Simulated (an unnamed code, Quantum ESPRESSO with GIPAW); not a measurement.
## Na2SO4 (Thenardite): NMR parameters from first principles

Wanted: NMR shieldings and quadrupolar couplings for each site of Na2SO4 (Thenardite).

What was measured: 23Na quadrupolar coupling 2.6 MHz and 23Na asymmetry η_Q 0.6, in “Improved Magnetization Transfers among Quadrupolar Nuclei in Two-Dimensional Homonuclear Correlation NMR Experiments Applied to Inorganic Network Structures” (2020; PMC7024165), quoting earlier work. Signs of C_Q are not measured.

Calculated with Quantum ESPRESSO with GIPAW 8.0dev (patched build); DFT, PBEsol, plane-wave PAW (pslibrary 1.0.0 recipes), scalar-relativistic, GIPAW; a patched development version of the program.

## 1. Starting point

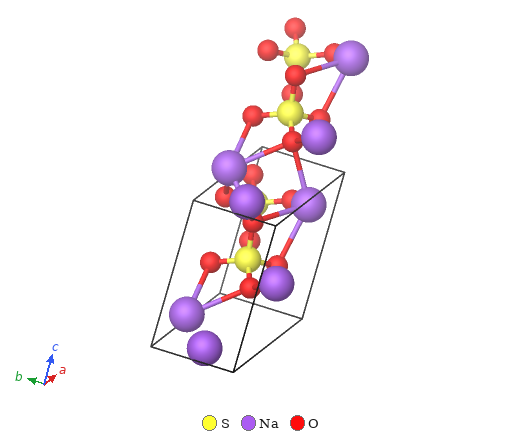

Start, viewed from a free direction; sulfur yellow, sodium purple, oxygen red. 1×1×2 cells are drawn. Bonds to atoms that aren't drawn are left out.

The cell is an entry of the Crystallography Open Database.

This structure had its atoms relaxed beforehand (DFT, PBEsol, plane-wave PAW, default files (PAW set soft_2), scalar-relativistic, the unnamed code), starting from the database entry, since shieldings follow bond lengths closely.

## 2. Ground state

GIPAW is a response on top of the ground state, so the wavefunctions come first. Their errors pass straight into the induced current, hence the tight threshold. No empty states are asked for: the response is solved without them. The mesh has a spacing of 0.45 Å⁻¹ at most, and the FFT grid is set by hand so that the symmetry maps it on itself, as gipaw.x requires. The PAW files were made with ld1.x from the pslibrary 1.0.0 recipes, with GIPAW reconstruction switched on.

scf.in reads:

```
&control
  calculation = 'scf'
  prefix = 'x'
  outdir = './tmp/'
  pseudo_dir = './'
/
&system
  ibrav = 0
  nat = 14
  ntyp = 3
  ecutwfc = 75
  ecutrho = 450
  nbnd = 48
  nr1 = 108
  nr2 = 108
  nr3 = 108
/
&electrons
  conv_thr = 1.0d-10
  mixing_beta = 0.7
  electron_maxstep = 100
/
ATOMIC_SPECIES
  S 32.060 S.pbesol-n-kjpaw_psl.1.0.0-gipaw.UPF
  Na 22.990 Na.pbesol-spn-kjpaw_psl.1.0.0-gipaw.UPF
  O 15.999 O.pbesol-n-kjpaw_psl.1.0.0-gipaw.UPF
CELL_PARAMETERS angstrom
  0.00000000 4.91450000 6.15100000
  2.93400000 0.00000000 6.15100000
  2.93400000 4.91450000 0.00000000
ATOMIC_POSITIONS crystal
  S 0.50000000 0.50000000 0.50000000
  S 0.75000000 0.75000000 0.75000000
  Na 0.18554079 0.81445921 0.18554079
  Na 0.81445921 0.18554079 0.81445921
  Na 0.06445921 0.43554079 0.06445921
  Na 0.43554079 0.06445921 0.43554079
  O 0.48848894 0.37459210 0.33215354
  O 0.80476542 0.33215354 0.37459210
  O 0.33215354 0.80476542 0.48848894
  O 0.37459210 0.48848894 0.80476542
  O 0.76151106 0.87540790 0.91784646
  O 0.44523458 0.91784646 0.87540790
  O 0.91784646 0.44523458 0.76151106
  O 0.87540790 0.76151106 0.44523458
K_POINTS automatic
  3 3 3 0 0 0
```

On the command line:

```bash
$ mpirun -np 8 pw.x -nk 8 -in scf.in > scf.out
```

Output:

```text
using ibrav=0 with symmetry is DISCOURAGED, use correct ibrav instead

     bravais-lattice index     =            0
     lattice parameter (alat)  =      14.8782  a.u.
     unit-cell volume          =    1197.0486 (a.u.)^3
     number of atoms/cell      =           14
     number of atomic types    =            3
     number of electrons       =        96.00
     number of Kohn-Sham states=           48
     kinetic-energy cutoff     =      75.0000  Ry
     charge density cutoff     =     450.0000  Ry
     scf convergence threshold =      1.0E-10
     mixing beta               =       0.7000
     number of iterations used =            8  plain     mixing
     Exchange-correlation= SLA-PW-PSX-PSC
                           (   1   4  10   8   0   0   0)
[...]
S                 6.00    32.06000     S ( 1.00)
     Na                9.00    22.99000     Na( 1.00)
     O                 6.00    15.99900     O ( 1.00)

      8 Sym. Ops., with inversion, found ( 4 have fractional translation)
[...]
number of k points=     8
[...]
Dense  grid:   193137 G-vectors     FFT dimensions: ( 108, 108, 108)

     Smooth grid:   105013 G-vectors     FFT dimensions: (  96,  72,  60)

     Initial potential from superposition of free atoms

     starting charge      95.9742, renormalised to      96.0000
     Starting wfcs are   60 randomized atomic wfcs

     Self-consistent Calculation

     iteration #  1     ecut=    75.00 Ry     beta= 0.70
     Davidson diagonalization with overlap
     ethr =  1.00E-02,  avg # of iterations =  2.0

     total energy              =    -890.95625007 Ry
     estimated scf accuracy    <       4.07048988 Ry

     iteration #  2     ecut=    75.00 Ry     beta= 0.70
     Davidson diagonalization with overlap
     ethr =  4.24E-03,  avg # of iterations =  7.4

     total energy              =    -893.36105403 Ry
     estimated scf accuracy    <       4.33504371 Ry

     iteration #  3     ecut=    75.00 Ry     beta= 0.70
     Davidson diagonalization with overlap
     ethr =  4.24E-03,  avg # of iterations =  2.0

     total energy              =    -892.79004079 Ry
     estimated scf accuracy    <       1.27128047 Ry

[...]
total energy              =    -893.86969840 Ry
[...]
iteration # 37     ecut=    75.00 Ry     beta= 0.70
     Davidson diagonalization with overlap
     ethr =  2.56E-13,  avg # of iterations =  7.1

     total energy              =    -893.86969840 Ry
     estimated scf accuracy    <          1.8E-09 Ry

     iteration # 38     ecut=    75.00 Ry     beta= 0.70
     Davidson diagonalization with overlap
     ethr =  2.56E-13,  avg # of iterations = 10.0

     End of self-consistent calculation
     [one-electron energies left out]

!    total energy              =    -893.86969840 Ry
     total all-electron energy =     -4091.577898 Ry
     estimated scf accuracy    <          4.5E-12 Ry

     The total energy is the sum of the following terms:
     one-electron contribution =    -395.37718168 Ry
     hartree contribution      =     246.16518832 Ry
     xc contribution           =    -127.98668606 Ry
     ewald contribution        =    -396.63412305 Ry
     one-center paw contrib.   =    -220.03689593 Ry

     convergence has been achieved in  38 iterations
[...]
JOB DONE.
```

Run time: 2.3 min. Hardware: 8 MPI ranks of Arm Neoverse V2, shared host; peak memory 3.1 GiB; 19 min of CPU time.

It converged in 38 cycles to an estimated accuracy of 4e-12 Ry, on 8 irreducible k-points.

## 3. Magnetic response

The job finds the current that a weak uniform field induces (applied as a long wave, q_gipaw) and the field that this current makes at each nucleus. On atoms with p or d valence electrons much of the paramagnetic part arises close to the nucleus, where the PAW partial waves rebuild the true states. pawproj makes the reconstruction use the PAW data sets' own projectors.

nmr.in reads:

```
&inputgipaw
  job = 'nmr'
  prefix = 'x'
  tmp_dir = './tmp/'
  restart_mode = 'from_scratch'
  verbosity = 'low'
  q_gipaw = 0.01
  spline_ps = .true.
  conv_threshold = 1.0d-14
  use_nmr_macroscopic_shape = .false.
  pawproj(1) = .true.
  pawproj(2) = .true.
  pawproj(3) = .true.
/
```

On the command line:

```bash
$ mpirun -np 8 gipaw.x -in nmr.in > nmr.out
```

Output:

```text
[banner, memory and clock lines left out]
[a note of our patched build left out]

     Parallelizing q-star over 1 images

     IMPORTANT: XC functional enforced from input :
     Exchange-correlation= PBESOL
                           (   1   4  10   8   0   0   0)
     Any further DFT definition will be discarded
     Please, verify this is what you really want

[...]
alpha_pv=     97.2294 eV

     spline_ps is .false., expect some extrapolation errors

     q-space interpolation up to    90.00 Rydberg

     GIPAW job: nmr
     NMR macroscopic correction: no
[...]
Computing the magnetic susceptibility     isolve=0    ethr=  0.1000E-13
     Starting from scratch
     k-point #    1 of     8      pool #  1    cpu time:       1.1
[...]
End of magnetic susceptibility calculation

     f-sum rule (1st term):
           -82.2678          0.0000         -0.0000
            -0.0000        -82.2838          0.0000
            -0.0000         -0.0000        -82.2440

     f-sum rule (2nd term):
            -3.0648          0.0000          0.0000
             0.0000         -3.0513         -0.0000
            -0.0000         -0.0000         -3.0865

     f-sum rule (should be   -85.3222):
           -85.3326          0.0000         -0.0000
            -0.0000        -85.3351          0.0000
            -0.0000         -0.0000        -85.3304

[... susceptibilities left out ...]
     Contributions to the NMR chemical shifts: -------------------------------

     Macroscopic shape contribution in ppm:                    0.00
             0.0000          0.0000          0.0000
             0.0000          0.0000          0.0000
             0.0000          0.0000          0.0000

     Core contribution in ppm:

     Atom  1  S   pos: (  0.372657  0.624207  0.781259)  core sigma:         978.84
     Atom  2  S   pos: (  0.558986  0.936311  1.171888)  core sigma:         978.84
     Atom  3  Na  pos: (  0.372657  0.231632  0.781259)  core sigma:         376.66
     Atom  4  Na  pos: (  0.372657  1.016782  0.781259)  core sigma:         376.66
     Atom  5  Na  pos: (  0.186329  0.080472  0.390629)  core sigma:         376.66
     Atom  6  Na  pos: (  0.186329  0.543735  0.390629)  core sigma:         376.66
     Atom  7  O   pos: (  0.263374  0.512251  0.674290)  core sigma:         270.50
     Atom  8  O   pos: (  0.263374  0.736163  0.888228)  core sigma:         270.50
     Atom  9  O   pos: (  0.481940  0.512251  0.888228)  core sigma:         270.50
     Atom 10  O   pos: (  0.481940  0.736163  0.674290)  core sigma:         270.50
     Atom 11  O   pos: (  0.668269  1.048267  1.278858)  core sigma:         270.50
     Atom 12  O   pos: (  0.668269  0.824354  1.064919)  core sigma:         270.50
     Atom 13  O   pos: (  0.449702  1.048267  1.064919)  core sigma:         270.50
     Atom 14  O   pos: (  0.449702  0.824354  1.278858)  core sigma:         270.50

     Bare contribution in ppm:

     Atom  1  S   pos: (  0.372657  0.624207  0.781259)  bare sigma:         -59.20
[...]
Atom  2  S   pos: (  0.558986  0.936311  1.171888)  bare sigma:         -59.20
[...]
Atom  3  Na  pos: (  0.372657  0.231632  0.781259)  bare sigma:         126.13
[...]
Atom  4  Na  pos: (  0.372657  1.016782  0.781259)  bare sigma:         126.13
[...]
Atom  5  Na  pos: (  0.186329  0.080472  0.390629)  bare sigma:         126.13
[...]
Atom  6  Na  pos: (  0.186329  0.543735  0.390629)  bare sigma:         126.13
[...]
Atom  7  O   pos: (  0.263374  0.512251  0.674290)  bare sigma:          23.05
[...]
Atom  8  O   pos: (  0.263374  0.736163  0.888228)  bare sigma:          23.05
[...]
Atom  9  O   pos: (  0.481940  0.512251  0.888228)  bare sigma:          23.05
[...]
Atom 10  O   pos: (  0.481940  0.736163  0.674290)  bare sigma:          23.05
[...]
Atom 11  O   pos: (  0.668269  1.048267  1.278858)  bare sigma:          23.05
[...]
Atom 12  O   pos: (  0.668269  0.824354  1.064919)  bare sigma:          23.05
[...]
Atom 13  O   pos: (  0.449702  1.048267  1.064919)  bare sigma:          23.05
[...]
Atom 14  O   pos: (  0.449702  0.824354  1.278858)  bare sigma:          23.05
[...]
Diamagnetic contribution in ppm:

     Atom  1  S   pos: (  0.372657  0.624207  0.781259)  dia sigma:          -4.34
[...]
Atom  2  S   pos: (  0.558986  0.936311  1.171888)  dia sigma:          -4.34
[...]
Atom  3  Na  pos: (  0.372657  0.231632  0.781259)  dia sigma:         108.18
[...]
Atom  4  Na  pos: (  0.372657  1.016782  0.781259)  dia sigma:         108.18
[...]
Atom  5  Na  pos: (  0.186329  0.080472  0.390629)  dia sigma:         108.18
[...]
Atom  6  Na  pos: (  0.186329  0.543735  0.390629)  dia sigma:         108.18
[...]
Atom  7  O   pos: (  0.263374  0.512251  0.674290)  dia sigma:          17.52
[...]
Atom  7  O   pos: (  0.263374  0.512251  0.674290)  para sigma:         -12.90
[...]
Atom  8  O   pos: (  0.263374  0.736163  0.888228)  para sigma:         -12.90
[...]
Atom  9  O   pos: (  0.481940  0.512251  0.888228)  para sigma:         -12.90
[...]
Atom 10  O   pos: (  0.481940  0.736163  0.674290)  para sigma:         -12.90
[...]
Atom 11  O   pos: (  0.668269  1.048267  1.278858)  para sigma:         -12.90
[...]
Atom 12  O   pos: (  0.668269  0.824354  1.064919)  para sigma:         -12.90
[...]
Atom 13  O   pos: (  0.449702  1.048267  1.064919)  para sigma:         -12.90
[...]
Atom 14  O   pos: (  0.449702  0.824354  1.278858)  para sigma:         -12.90
[...]
Paramagnetic US occ-occ contribution in ppm:

     Atom  1  S   pos: (  0.372657  0.624207  0.781259)  para_oo sigma:          -4.24
[...]
Atom  2  S   pos: (  0.558986  0.936311  1.171888)  para_oo sigma:          -4.24
[...]
Atom  3  Na  pos: (  0.372657  0.231632  0.781259)  para_oo sigma:          -2.06
[...]
Atom  4  Na  pos: (  0.372657  1.016782  0.781259)  para_oo sigma:          -2.06
[...]
Atom  5  Na  pos: (  0.186329  0.080472  0.390629)  para_oo sigma:          -2.06
[...]
Atom  6  Na  pos: (  0.186329  0.543735  0.390629)  para_oo sigma:          -2.06
[...]
Atom  7  O   pos: (  0.263374  0.512251  0.674290)  para_oo sigma:          -3.57
[...]
Atom  8  O   pos: (  0.263374  0.736163  0.888228)  para_oo sigma:          -3.57
[...]
Atom  9  O   pos: (  0.481940  0.512251  0.888228)  para_oo sigma:          -3.57
[...]
Atom 10  O   pos: (  0.481940  0.736163  0.674290)  para_oo sigma:          -3.57
[...]
Atom 11  O   pos: (  0.668269  1.048267  1.278858)  para_oo sigma:          -3.57
[...]
Atom 12  O   pos: (  0.668269  0.824354  1.064919)  para_oo sigma:          -3.57
[...]
Atom 13  O   pos: (  0.449702  1.048267  1.064919)  para_oo sigma:          -3.57
[...]
Atom 14  O   pos: (  0.449702  0.824354  1.278858)  para_oo sigma:          -3.57
[...]
Paramagnetic US L_R Q_R contribution in ppm:

     Atom  1  S   pos: (  0.372657  0.624207  0.781259)  para_lq sigma:          40.23
[...]
Atom  2  S   pos: (  0.558986  0.936311  1.171888)  para_lq sigma:          40.23
[...]
Atom  3  Na  pos: (  0.372657  0.231632  0.781259)  para_lq sigma:        -659.71
[...]
Atom  4  Na  pos: (  0.372657  1.016782  0.781259)  para_lq sigma:        -659.71
[...]
Atom  5  Na  pos: (  0.186329  0.080472  0.390629)  para_lq sigma:        -659.71
[...]
Atom  6  Na  pos: (  0.186329  0.543735  0.390629)  para_lq sigma:        -659.71
[...]
Atom  7  O   pos: (  0.263374  0.512251  0.674290)  para_lq sigma:        -211.81
[...]
Atom  8  O   pos: (  0.263374  0.736163  0.888228)  para_lq sigma:        -211.81
[...]
Atom  9  O   pos: (  0.481940  0.512251  0.888228)  para_lq sigma:        -211.81
[...]
Atom 10  O   pos: (  0.481940  0.736163  0.674290)  para_lq sigma:        -211.81
[...]
Atom 11  O   pos: (  0.668269  1.048267  1.278858)  para_lq sigma:        -211.81
[...]
Atom 12  O   pos: (  0.668269  0.824354  1.064919)  para_lq sigma:        -211.81
[...]
Atom 13  O   pos: (  0.449702  1.048267  1.064919)  para_lq sigma:        -211.81
[...]
Atom 14  O   pos: (  0.449702  0.824354  1.278858)  para_lq sigma:        -211.81
[...]
Total NMR chemical shifts in ppm: ---------------------------------------
     (adopting the Simpson convention for anisotropy and asymmetry)-----------

     Atom  1  S   pos: (  0.372657  0.624207  0.781259)  Total sigma:          96.22
            98.9135         -0.0000          0.0000
             0.0000         93.4363         -0.0000
             0.0000          0.0000         96.3196

     S       1    anisotropy:     -4.18    eta:    0.9308
[...]
Atom  2  S   pos: (  0.558986  0.936311  1.171888)  Total sigma:          96.22
[... its tensor is left out ...]
     Atom  3  Na  pos: (  0.372657  0.231632  0.781259)  Total sigma:         547.33
           548.6717          0.0000         -5.6911
             0.0000        537.7516          0.0000
            -5.4517         -0.0000        555.5817

     Na      3    anisotropy:     17.02    eta:    0.6891
[...]
Atom  4  Na  pos: (  0.372657  1.016782  0.781259)  Total sigma:         547.33
[... its tensor is left out ...]
     Atom  5  Na  pos: (  0.186329  0.080472  0.390629)  Total sigma:         547.33
[... its tensor is left out ...]
     Atom  6  Na  pos: (  0.186329  0.543735  0.390629)  Total sigma:         547.33
[... its tensor is left out ...]
     Atom  7  O   pos: (  0.263374  0.512251  0.674290)  Total sigma:          82.79
            84.7141         40.8281         45.1916
            39.0748         81.9976         44.9641
            45.3948         46.2391         81.6434

     O       7    anisotropy:    130.89    eta:    0.0998
[...]
Atom  8  O   pos: (  0.263374  0.736163  0.888228)  Total sigma:          82.79
[... its tensor is left out ...]
     Atom  9  O   pos: (  0.481940  0.512251  0.888228)  Total sigma:          82.79
[... its tensor is left out ...]
     Atom 10  O   pos: (  0.481940  0.736163  0.674290)  Total sigma:          82.79
[... its tensor is left out ...]
     Atom 11  O   pos: (  0.668269  1.048267  1.278858)  Total sigma:          82.79
[... its tensor is left out ...]
     Atom 12  O   pos: (  0.668269  0.824354  1.064919)  Total sigma:          82.79
[... its tensor is left out ...]
     Atom 13  O   pos: (  0.449702  1.048267  1.064919)  Total sigma:          82.79
[... its tensor is left out ...]
     Atom 14  O   pos: (  0.449702  0.824354  1.278858)  Total sigma:          82.79
[... its tensor is left out ...]
```

Wall time 17 min (8 MPI ranks); peak memory 2.4 GiB; 2.2 h of CPU time.

The f-sum rule is met to 0.013 of 85.3 (0.02 %). Converged shieldings require that this miss be small, but a small miss does not prove them.

From the symmetric part of each tensor, with principal values σ11 ≤ σ22 ≤ σ33: σ_iso is their mean, the span is σ33 − σ11 and the skew 3(σ_iso − σ22)/span. (gipaw.x prints an anisotropy in another convention.)

```tsv
site	atom no.	atoms in cell	σ_iso (ppm)	span (ppm)	skew
S	1	2	96.2	5.5	-0.05
Na	3	4	547.3	20.9	0.25
O	7	8	82.8	135.2	0.87
```

The macroscopic shape term is switched off. For a spherical sample the valence susceptibility of this run would add about 7 ppm to every site, a rough estimate, since the susceptibility converges slowly and lacks part of the PAW terms. Differences within the crystal don't depend on it, but shieldings of different compounds can't be compared to better than a few ppm without it.

In this run the largest span is that of O (site symmetry 1), with principal values 34.8, 43.5 and 170.0 ppm. On O the most shielded direction lies along its short bond to S: a field along the bond can't mix the bonding orbital with those across it, so the paramagnetic term is smallest there.

How the isotropic values are made up (ppm). The core part is that of the free atom's core; bare is the current of the smooth valence states; the last two are what the PAW spheres add to the diamagnetic and the paramagnetic current:

```tsv
site	core	bare	reconstruction, dia	reconstruction, para
S	978.8	-59.2	-4.3	-819.1
Na	376.7	126.1	108.2	-63.6
O	270.5	23.0	17.5	-228.3
```

[end of part 1 of 2]

[Banner, clock, file and message-heading lines were taken out of the pw.x and gipaw.x logs.]

[Logs are printed without paths, hosts, clocks, repeated set-up lines and the standing remarks that a program may print on its own settings, such as how far it seeks lower states.]

[Hosts, paths, dates, database ids (printed as entryN), source tags and the programs' standing remarks are cut or masked in the printed files.]

[Where no reference line passes its bar on scatter, no shift is given, so a measured shift of this compound may stand uncompared.]
